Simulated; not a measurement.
# SeF (doublet): one geometry, many settings

What do other methods and options give for SeF (doublet) at this geometry, and how long do they take?

Method: the settings change from run to run; program: unnamed code, Gaussian basis.

11 further runs of the same task are left out: 1 that didn't finish, 10 set aside as unsound or not needed.

**1. The system**

The geometry is a PBE0/def2-TZVP stationary point (not a proven minimum). No spin-orbit coupling is included. The filled d shell of Se may be among the frozen orbitals whatever the setting's name suggests; the logs give the count.

2 atoms, charge 0, spin multiplicity 2.

Atoms are counted from 1 here; the program's logs count them from 0.

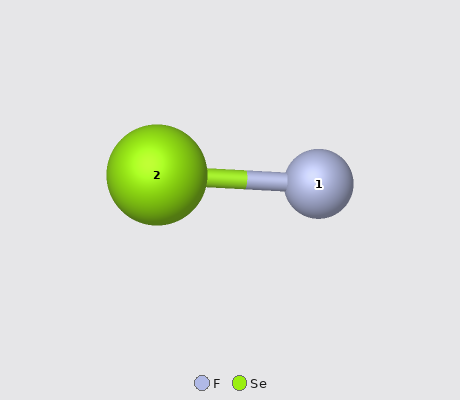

The structure; fluorine light blue, selenium green; atoms are numbered from 1 in the order of the file.

**2. BCCD on ROHF/STO-3G**

Input file in.yaml:

```yaml
crystal:
  periodic: [false, false, false]
  atoms:
    - {symbol: F, position_ang: [0.000000, 0.000000, 0.000000]}
    - {symbol: Se, position_ang: [0.000000, 0.000000, 1.737500]}
basis:
  gaussian: {orbitals: STO-3G}
magnetization: {spin_polarized: false, initial_magnetization: 1}
correlation: {method: bccd, electrons: outside_noble_gas}
```

Launch:

```console
$ dft run in.yaml --threads 1 --pin off --events-out ev --progress --plain --max-ram 2393MiB
```

Standard output:

```text
Functional definition: HF
  name "HF"
  cite "Fock, Z. Phys. 61, 126 (1930) doi:10.1007/BF01340294"
  parent pbe
  exchange = exact_x
  correlation = 0
247 factors; integrals over basis functions are off by at most 1.7e-5 eV
mean field evaluation 1: about -67253.2371 eV, gradient 8.5e0 eV
mean field evaluation 2: about -67253.2854 eV, gradient 8.6e0 eV
mean field evaluation 4: about -67253.7326 eV, gradient 1.6e0 eV
mean field evaluation 8: about -67253.7632 eV, gradient 1.1e-5 eV
mean field evaluation 16: about -67253.7081 eV, gradient 4.0e-2 eV
mean field evaluation 32: about -67253.7632 eV, gradient 1.3e-6 eV
mean field -67253.76320816 eV, -2471.5302116618 hartree, gradient 1.3e-6 eV, S^2 0.750000; 4 other end points of the search recorded, 0 dependent functions left out
mean field evaluation 64: about -67253.7802 eV, gradient 2.3e-1 eV
15 core orbitals not correlated: weight in the atoms' cores, before any rotation towards them, 0.988 or more for the frozen orbitals, at most 0.013 for the correlated occupied ones
reference -67253.76320816 eV, -2471.5302116618 hartree; 7, 6 occupied and 1, 2 virtual orbitals, 247 factors
second order -0.88798240 eV of doubles, -0.00714271 eV of singles
cycle   1  -1.11777671 eV  change   -2.2e-1 eV  update   6.5e-2
cycle   2  -1.25792954 eV  change   -1.4e-1 eV  update   3.0e-2
cycle   3  -1.27829411 eV  change   -2.0e-2 eV  update   1.7e-2
cycle   4  -1.26263039 eV  change    1.6e-2 eV  update   1.0e-2
cycle   5  -1.26555797 eV  change   -2.9e-3 eV  update   3.0e-3
cycle   6  -1.26101312 eV  change    4.5e-3 eV  update   1.2e-3
cycle   7  -1.26071429 eV  change    3.0e-4 eV  update   5.6e-4
cycle   8  -1.26072165 eV  change   -7.4e-6 eV  update   2.0e-4
cycle   9  -1.26058994 eV  change    1.3e-4 eV  update   5.6e-5
cycle  10  -1.26056961 eV  change    2.0e-5 eV  update   2.6e-5
cycle  11  -1.26057991 eV  change   -1.0e-5 eV  update   1.0e-5
cycle  12  -1.26057416 eV  change    5.7e-6 eV  update   4.2e-6
Total energy: -67255.02378232 eV, -2471.5765369079 hartree
```

It took 0.51 s on 1 thread of Arm Neoverse N1, shared host.

From the report: correlation -1.2606 eV; largest double amplitude 0.13.

**3. MRCISD+Q(5,5)/cc-pVDZ**

Input file in.yaml:

```yaml
crystal:
  periodic: [false, false, false]
  atoms:
    - {symbol: F, position_ang: [0.000000, 0.000000, 0.000000]}
    - {symbol: Se, position_ang: [0.000000, 0.000000, 1.737500]}
basis:
  gaussian: {orbitals: cc-pVDZ}
magnetization: {spin_polarized: false, initial_magnetization: 1}
correlation: {method: fic_mrcisd_q, electrons: outside_noble_gas, active_space: {window: {electrons: 5, orbitals: 5}, states: [{multiplicity: 2, weights: [0.5, 0.5]}, {multiplicity: 4, weights: [1]}], root: 1}}
```

Launched as before.

Standard output:

```text
Functional definition: HF
  name "HF"
  cite "Fock, Z. Phys. 61, 126 (1930) doi:10.1007/BF01340294"
  parent pbe
  exchange = exact_x
  correlation = 0
749 factors; integrals over basis functions are off by at most 9.7e-8 eV
mean field evaluation 1: about -68005.9485 eV, gradient 2.0e1 eV
mean field evaluation 2: about -68005.9684 eV, gradient 2.0e1 eV
mean field evaluation 4: about -68006.7411 eV, gradient 2.1e0 eV
mean field evaluation 8: about -68006.7538 eV, gradient 1.3e-1 eV
mean field evaluation 16: about -68006.6819 eV, gradient 3.7e0 eV
mean field -68006.75395635 eV, -2499.2021112625 hartree, gradient 1.8e-6 eV, S^2 0.750000; 2 other end points of the search recorded, 0 dependent functions left out
reference -68006.75395635 eV, -2499.2021112625 hartree; 22, 21 occupied and 19, 20 virtual orbitals, 749 factors
state -68007.46098105 eV, -2499.2280939409 hartree
state -68007.46098105 eV, -2499.2280939409 hartree
contracted CI cycle   1: correlation 0.00000000 eV, 0.0000000000 hartree, residual 3.04e1 eV
contracted CI cycle   2: correlation -6.74838679 eV, -0.2479986404 hartree, residual 4.71e0 eV
contracted CI cycle   3: correlation -6.97466760 eV, -0.2563143068 hartree, residual 1.24e0 eV
contracted CI cycle   4: correlation -6.99326892 eV, -0.2569978928 hartree, residual 3.90e-1 eV
contracted CI cycle   5: correlation -6.99568007 eV, -0.2570865009 hartree, residual 1.58e-1 eV
contracted CI cycle   6: correlation -6.99606956 eV, -0.2571008141 hartree, residual 6.30e-2 eV
contracted CI cycle   7: correlation -6.99612632 eV, -0.2571029002 hartree, residual 2.34e-2 eV
contracted CI cycle   8: correlation -6.99613304 eV, -0.2571031471 hartree, residual 6.73e-3 eV
contracted CI cycle   9: correlation -6.99613359 eV, -0.2571031672 hartree, residual 1.93e-3 eV
contracted CI cycle  10: correlation -6.99613363 eV, -0.2571031688 hartree, residual 5.50e-4 eV
contracted CI cycle   1: correlation 0.00000000 eV, 0.0000000000 hartree, residual 3.04e1 eV
contracted CI cycle   2: correlation -6.74838679 eV, -0.2479986404 hartree, residual 4.71e0 eV
contracted CI cycle   3: correlation -6.97466760 eV, -0.2563143068 hartree, residual 1.24e0 eV
contracted CI cycle   4: correlation -6.99326892 eV, -0.2569978928 hartree, residual 3.90e-1 eV
contracted CI cycle   5: correlation -6.99568007 eV, -0.2570865009 hartree, residual 1.58e-1 eV
contracted CI cycle   6: correlation -6.99606956 eV, -0.2571008141 hartree, residual 6.30e-2 eV
contracted CI cycle   7: correlation -6.99612632 eV, -0.2571029002 hartree, residual 2.34e-2 eV
contracted CI cycle   8: correlation -6.99613304 eV, -0.2571031471 hartree, residual 6.73e-3 eV
contracted CI cycle   9: correlation -6.99613359 eV, -0.2571031672 hartree, residual 1.93e-3 eV
contracted CI cycle  10: correlation -6.99613363 eV, -0.2571031688 hartree, residual 5.50e-4 eV
state -68007.46098105 eV, -2499.2280939409 hartree; corrected -68014.99337115 eV, -2499.5049041716 hartree
state -68007.46098105 eV, -2499.2280939409 hartree; corrected -68014.99337115 eV, -2499.5049041716 hartree
state -68005.14530328 eV, -2499.1429943524 hartree
contracted CI cycle   1: correlation 0.00000000 eV, 0.0000000000 hartree, residual 3.06e1 eV
contracted CI cycle   2: correlation -6.74228635 eV, -0.2477744534 hartree, residual 4.70e0 eV
contracted CI cycle   3: correlation -6.97354750 eV, -0.2562731438 hartree, residual 1.29e0 eV
contracted CI cycle   4: correlation -6.99520509 eV, -0.2570690457 hartree, residual 4.27e-1 eV
contracted CI cycle   5: correlation -6.99915432 eV, -0.2572141770 hartree, residual 2.21e-1 eV
contracted CI cycle   6: correlation -6.99979935 eV, -0.2572378817 hartree, residual 6.56e-2 eV
contracted CI cycle   7: correlation -6.99984957 eV, -0.2572397272 hartree, residual 1.81e-2 eV
contracted CI cycle   8: correlation -6.99985333 eV, -0.2572398651 hartree, residual 4.74e-3 eV
contracted CI cycle   9: correlation -6.99985360 eV, -0.2572398751 hartree, residual 1.37e-3 eV
contracted CI cycle  10: correlation -6.99985362 eV, -0.2572398760 hartree, residual 4.42e-4 eV
state -68005.14530328 eV, -2499.1429943524 hartree; corrected -68012.72030668 eV, -2499.4213705928 hartree
Total energy: -68014.99337115 eV, -2499.5049041716 hartree
```

Run time: 5.5 s. Hardware: 1 thread of Arm Neoverse N1, shared host.

From the report: 24 determinants; active occupations (of the averaged states) 1.98, 1.25, 1.25, 0.52, 0.01.

**4. CCSD(T) on ROHF/6-31G**

Input file in.yaml:

```yaml
crystal:
  periodic: [false, false, false]
  atoms:
    - {symbol: F, position_ang: [0.000000, 0.000000, 0.000000]}
    - {symbol: Se, position_ang: [0.000000, 0.000000, 1.737500]}
basis:
  gaussian: {orbitals: 6-31G}
magnetization: {spin_polarized: false, initial_magnetization: 1}
correlation: {method: ccsd_t, electrons: all}
scf: {lower_state_search: full}
```

The command is unchanged.

Standard output:

```text
Functional definition: HF
  name "HF"
  cite "Fock, Z. Phys. 61, 126 (1930) doi:10.1007/BF01340294"
  parent pbe
  exchange = exact_x
  correlation = 0
331 factors; integrals over basis functions are off by at most 7.7e-4 eV
mean field evaluation 1: about -67996.4508 eV, gradient 1.8e1 eV
mean field evaluation 2: about -67996.4664 eV, gradient 1.8e1 eV
mean field evaluation 4: about -67997.2682 eV, gradient 1.6e0 eV
mean field evaluation 8: about -67997.2832 eV, gradient 1.7e-1 eV
mean field evaluation 16: about -67996.9516 eV, gradient 1.3e1 eV
mean field evaluation 32: about -67997.2032 eV, gradient 4.1e0 eV
mean field evaluation 64: about -67997.2834 eV, gradient 1.2e-6 eV
mean field evaluation 96: about -67987.9703 eV, gradient 4.5e1 eV
mean field evaluation 128: about -67997.2834 eV, gradient 8.9e-6 eV
mean field -67997.28340613 eV, -2498.8540749613 hartree, gradient 8.6e-6 eV, S^2 0.750000; 8 other end points of the search recorded, 0 dependent functions left out
mean field evaluation 160: about -67997.3032 eV, gradient 5.3e-1 eV
reference -67997.28340613 eV, -2498.8540749613 hartree; 22, 21 occupied and 16, 17 virtual orbitals, 331 factors
second order -9.78727513 eV of doubles, -0.01887216 eV of singles
cycle   1  -9.18621440 eV  change    6.2e-1 eV  update   7.3e-2
cycle   2  -9.43499462 eV  change   -2.5e-1 eV  update   2.3e-2
cycle   3  -9.49555116 eV  change   -6.1e-2 eV  update   1.6e-2
cycle   4  -9.47606711 eV  change    1.9e-2 eV  update   6.0e-3
cycle   5  -9.48050932 eV  change   -4.4e-3 eV  update   2.8e-3
cycle   6  -9.48074660 eV  change   -2.4e-4 eV  update   7.7e-4
cycle   7  -9.48064279 eV  change    1.0e-4 eV  update   2.3e-4
cycle   8  -9.48070286 eV  change   -6.0e-5 eV  update   7.9e-5
cycle   9  -9.48071108 eV  change   -8.2e-6 eV  update   2.9e-5
perturbative correction -0.12165316 eV, -0.0044706710 hartree
Total energy: -68006.88577036 eV, -2499.2069553381 hartree
```

It took 4.1 s on 1 thread of Arm Neoverse N1, shared host.

From the report: correlation -9.6024 eV; T1 0.011; largest double amplitude 0.08.

**5. HF/6-31G**

Input file in.yaml:

```yaml
crystal:
  periodic: [false, false, false]
  atoms:
    - {symbol: F, position_ang: [0.000000, 0.000000, 0.000000]}
    - {symbol: Se, position_ang: [0.000000, 0.000000, 1.737500]}
basis:
  gaussian: {orbitals: 6-31G}
magnetization: {spin_polarized: true, initial_magnetization: 1}
hamiltonian: {xc: hf}
output: {forces: true, orbitals: {seedname: orbitals}}
```

The command is unchanged.

Standard output:

```text
Functional definition: HF
  name "HF"
  cite "Fock, Z. Phys. 61, 126 (1930) doi:10.1007/BF01340294"
  parent pbe
  exchange = exact_x
  correlation = 0
331 factors; integrals over basis functions are off by at most 7.7e-4 eV
mean field evaluation 1: about -67996.5011 eV, gradient 1.3e1 eV
mean field evaluation 2: about -67996.5174 eV, gradient 1.3e1 eV
mean field evaluation 4: about -67997.2839 eV, gradient 1.3e0 eV
mean field evaluation 8: about -67997.3120 eV, gradient 1.5e-1 eV
mean field evaluation 16: about -67997.2830 eV, gradient 5.2e-1 eV
mean field -67997.31279584 eV, -2498.8551550130 hartree, gradient 3.8e-5 eV, S^2 0.752831; 1 other end points of the search recorded, 0 dependent functions left out
the calculation of the forces begins
reference -67997.31279584 eV, -2498.8551550130 hartree; 22, 21 occupied and 16, 17 virtual orbitals, 331 factors
Total energy: -67997.31279584 eV, -2498.8551550130 hartree
Atom 0 at     0.000000     0.000000     0.000000 Å, force    -0.000000     0.000000    -1.788459 eV/Å
Atom 1 at     0.000000     0.000000     1.737500 Å, force     0.000000    -0.000000     1.788459 eV/Å
Dipole moment:     0.000000     0.000000     0.528966 e Å
```

It took 0.99 s on 1 thread of Arm Neoverse N1, shared host.

From the report: ⟨S²⟩ of the determinant 0.753 (pure doublet: 0.75).

**6. CCSD on UHF/aug-cc-pVDZ**

Input file in.yaml:

```yaml
crystal:
  periodic: [false, false, false]
  atoms:
    - {symbol: F, position_ang: [0.000000, 0.000000, 0.000000]}
    - {symbol: Se, position_ang: [0.000000, 0.000000, 1.737500]}
basis:
  gaussian: {orbitals: aug-cc-pVDZ}
magnetization: {spin_polarized: true, initial_magnetization: 1}
correlation: {method: ccsd, electrons: outside_noble_gas}
```

Same command.

Standard output:

```text
Functional definition: HF
  name "HF"
  cite "Fock, Z. Phys. 61, 126 (1930) doi:10.1007/BF01340294"
  parent pbe
  exchange = exact_x
  correlation = 0
618 factors; integrals over basis functions are off by at most 9.3e-4 eV
mean field evaluation 1: about -68006.3748 eV, gradient 1.5e1 eV
mean field evaluation 2: about -68006.3907 eV, gradient 1.5e1 eV
mean field evaluation 4: about -68007.3651 eV, gradient 1.9e0 eV
mean field evaluation 8: about -68007.3999 eV, gradient 1.3e-1 eV
mean field evaluation 16: about -68007.0393 eV, gradient 9.7e0 eV
mean field evaluation 32: about -68007.3771 eV, gradient 5.5e-1 eV
mean field evaluation 64: about -68004.5553 eV, gradient 4.5e-1 eV
mean field evaluation 96: about -68004.4783 eV, gradient 6.3e-2 eV
mean field evaluation 128: about -68004.5561 eV, gradient 2.5e-1 eV
mean field evaluation 160: about -68004.4784 eV, gradient 7.4e-3 eV
mean field evaluation 192: about -68002.9992 eV, gradient 1.5e-3 eV
mean field -68007.40026146 eV, -2499.2258625371 hartree, gradient 1.8e-6 eV, S^2 0.760410; 6 other end points of the search recorded, 0 dependent functions left out
determinant -68007.40026146 eV, -2499.2258625371 hartree, with singles and doubles -68016.12546000 eV, -2499.5465076693 hartree
determinant -68004.56125381 eV, -2499.1215309301 hartree, with singles and doubles -68013.23097440 eV, -2499.4401372854 hartree
determinant -68004.47835243 eV, -2499.1184843607 hartree, with singles and doubles -68013.28337920 eV, -2499.4420631263 hartree
15 core orbitals not correlated: weight in the atoms' cores, before any rotation towards them, 1.000 or more for the frozen orbitals, at most 0.000 for the correlated occupied ones
reference -68007.40026146 eV, -2499.2258625371 hartree; 7, 6 occupied and 37, 38 virtual orbitals, 618 factors
second order -8.35093869 eV of doubles, -0.00000000 eV of singles
cycle   1  -8.71812498 eV  change   -1.8e-1 eV  update   2.5e-2
cycle   2  -8.74161026 eV  change   -2.3e-2 eV  update   6.5e-3
cycle   3  -8.74082476 eV  change    7.9e-4 eV  update   3.8e-3
cycle   4  -8.74244897 eV  change   -1.6e-3 eV  update   9.4e-4
cycle   5  -8.74233179 eV  change    1.2e-4 eV  update   3.9e-4
cycle   6  -8.74242309 eV  change   -9.1e-5 eV  update   1.6e-4
cycle   7  -8.74244828 eV  change   -2.5e-5 eV  update   7.5e-5
cycle   8  -8.74245516 eV  change   -6.9e-6 eV  update   2.6e-5
cycle   9  -8.74246065 eV  change   -5.5e-6 eV  update   1.5e-5
Total energy: -68016.14272211 eV, -2499.5471420401 hartree
```

Run time: 9 s. Hardware: 1 thread of Arm Neoverse N1, shared host.

From the report: ⟨S²⟩ of the determinant 0.760 (pure doublet: 0.75); correlation -8.7425 eV; T1 0.019; largest double amplitude 0.04.

**7. CASCI(1,3)/cc-pVDZ**

Input file in.yaml:

```yaml
crystal:
  periodic: [false, false, false]
  atoms:
    - {symbol: F, position_ang: [0.000000, 0.000000, 0.000000]}
    - {symbol: Se, position_ang: [0.000000, 0.000000, 1.737500]}
basis:
  gaussian: {orbitals: cc-pVDZ}
magnetization: {spin_polarized: false, initial_magnetization: 1}
correlation: {active_space: {window: {electrons: 1, orbitals: 3}, fixed_orbitals: true}}
output: {forces: true}
```

Launched as before.

Standard output:

```text
Functional definition: HF
  name "HF"
  cite "Fock, Z. Phys. 61, 126 (1930) doi:10.1007/BF01340294"
  parent pbe
  exchange = exact_x
  correlation = 0
458 factors; integrals over basis functions are off by at most 7.5e-4 eV
mean field evaluation 1: about -68005.8584 eV, gradient 2.0e1 eV
mean field evaluation 2: about -68005.9466 eV, gradient 2.0e1 eV
mean field evaluation 4: about -68006.7388 eV, gradient 2.1e0 eV
mean field evaluation 8: about -68006.7536 eV, gradient 1.3e-1 eV
mean field evaluation 16: about -68005.8584 eV, gradient 2.0e1 eV
mean field evaluation 32: about -68006.7537 eV, gradient 1.1e-5 eV
mean field -68006.75373164 eV, -2499.2021030044 hartree, gradient 1.7e-6 eV, S^2 0.750000; 3 other end points of the search recorded, 0 dependent functions left out
reference -68006.75373164 eV, -2499.2021030044 hartree; 22, 21 occupied and 19, 20 virtual orbitals, 458 factors
state -68006.75373164 eV, -2499.2021030044 hartree
the calculation of the forces begins
Total energy: -68006.75373164 eV, -2499.2021030044 hartree
Atom 0 at     0.000000     0.000000     0.000000 Å, force    -0.000000    -0.000000    -0.286606 eV/Å
Atom 1 at     0.000000     0.000000     1.737500 Å, force     0.000000    -0.000000     0.286606 eV/Å
Dipole moment:    -0.000000    -0.000000     0.449080 e Å
```

Run time: 1.6 s. Hardware: 1 thread of Arm Neoverse N1, shared host.

From the report: 1 determinant; active occupations 1.00, 0.00, 0.00. With so small a space the active step adds no correlation: the energy is the mean field's.

**8. CCSDT(Q) on UHF/cc-pVDZ**

Input file in.yaml:

```yaml
crystal:
  periodic: [false, false, false]
  atoms:
    - {symbol: F, position_ang: [0.000000, 0.000000, 0.000000]}
    - {symbol: Se, position_ang: [0.000000, 0.000000, 1.737500]}
basis:
  gaussian: {orbitals: cc-pVDZ}
magnetization: {spin_polarized: true, initial_magnetization: 1}
correlation: {method: ccsdt_q, electrons: outside_noble_gas}
accuracy: high
```

Launched as before.

Standard output:

```text
Functional definition: HF
  name "HF"
  cite "Fock, Z. Phys. 61, 126 (1930) doi:10.1007/BF01340294"
  parent pbe
  exchange = exact_x
  correlation = 0
740 factors; integrals over basis functions are off by at most 4.6e-9 eV
mean field evaluation 1: about -68005.9807 eV, gradient 1.4e1 eV
mean field evaluation 2: about -68006.0047 eV, gradient 1.4e1 eV
mean field evaluation 4: about -68006.8297 eV, gradient 1.7e0 eV
mean field evaluation 8: about -68006.8577 eV, gradient 2.9e-1 eV
mean field evaluation 16: about -68006.8597 eV, gradient 3.2e-6 eV
mean field evaluation 32: about -68006.8586 eV, gradient 3.0e-1 eV
mean field evaluation 64: about -68006.8597 eV, gradient 3.5e-4 eV
mean field evaluation 96: about -68003.6981 eV, gradient 2.3e-1 eV
mean field evaluation 128: about -68003.8101 eV, gradient 5.5e-1 eV
mean field evaluation 160: about -68003.6994 eV, gradient 4.7e-2 eV
mean field -68006.85968184 eV, -2499.2059966026 hartree, gradient 1.3e-8 eV, S^2 0.758823; 4 other end points of the search recorded, 0 dependent functions left out
determinant -68006.85968184 eV, -2499.2059966026 hartree, with singles and doubles -68014.88640030 eV, -2499.5009730653 hartree
determinant -68003.81547137 eV, -2499.0941239312 hartree, with singles and doubles -68011.74140017 eV, -2499.3853964423 hartree
determinant -68003.69946310 eV, -2499.0898607058 hartree, with singles and doubles -68011.75280847 eV, -2499.3858156896 hartree
15 core orbitals not correlated: weight in the atoms' cores, before any rotation towards them, 1.000 or more for the frozen orbitals, at most 0.000 for the correlated occupied ones
reference -68006.85968184 eV, -2499.2059966026 hartree; 7, 6 occupied and 19, 20 virtual orbitals, 740 factors
second order -7.61165050 eV of doubles, -0.00000000 eV of singles
cycle   1  -7.73899798 eV  change   -1.3e-1 eV  update   8.7e-2
cycle   2  -8.01848130 eV  change   -2.8e-1 eV  update   4.6e-2
cycle   3  -8.20207685 eV  change   -1.8e-1 eV  update   2.3e-2
cycle   4  -8.20504397 eV  change   -3.0e-3 eV  update   8.9e-3
cycle   5  -8.20078739 eV  change    4.3e-3 eV  update   6.0e-3
cycle   6  -8.20413867 eV  change   -3.4e-3 eV  update   2.2e-3
cycle   7  -8.20502689 eV  change   -8.9e-4 eV  update   1.1e-3
cycle   8  -8.20433463 eV  change    6.9e-4 eV  update   4.1e-4
cycle   9  -8.20441650 eV  change   -8.2e-5 eV  update   1.8e-4
cycle  10  -8.20450089 eV  change   -8.4e-5 eV  update   6.3e-5
cycle  11  -8.20445360 eV  change    4.7e-5 eV  update   2.6e-5
cycle  12  -8.20446494 eV  change   -1.1e-5 eV  update   1.3e-5
cycle  13  -8.20446798 eV  change   -3.0e-6 eV  update   5.9e-6
cycle  14  -8.20446587 eV  change    2.1e-6 eV  update   2.5e-6
cycle  15  -8.20446796 eV  change   -2.1e-6 eV  update   1.1e-6
cycle  16  -8.20446870 eV  change   -7.5e-7 eV  update   5.4e-7
cycle  17  -8.20446876 eV  change   -6.0e-8 eV  update   3.2e-7
cycle  18  -8.20446900 eV  change   -2.3e-7 eV  update   2.0e-7
cycle  19  -8.20446899 eV  change    7.6e-9 eV  update   9.0e-8
cycle  20  -8.20446894 eV  change    4.8e-8 eV  update   4.6e-8
cycle  21  -8.20446893 eV  change    1.4e-8 eV  update   2.4e-8
cycle  22  -8.20446892 eV  change    5.5e-9 eV  update   1.8e-8
cycle  23  -8.20446893 eV  change   -4.9e-9 eV  update   9.0e-9
cycle  24  -8.20446893 eV  change   9.6e-11 eV  update   4.8e-9
cycle  25  -8.20446893 eV  change  -4.4e-10 eV  update   1.7e-9
cycle  26  -8.20446893 eV  change  -2.4e-10 eV  update  8.4e-10
perturbative correction -0.02156943 eV, -0.0007926618 hartree
Total energy: -68015.08572020 eV, -2499.5082979363 hartree
```

It took 21 s on 1 thread of Arm Neoverse N1, shared host; peak memory 0.25 GiB.

From the report: ⟨S²⟩ of the determinant 0.759 (pure doublet: 0.75); correlation -8.2260 eV; T1 0.019; largest double amplitude 0.08.

(Continued in part 2 of 2.)
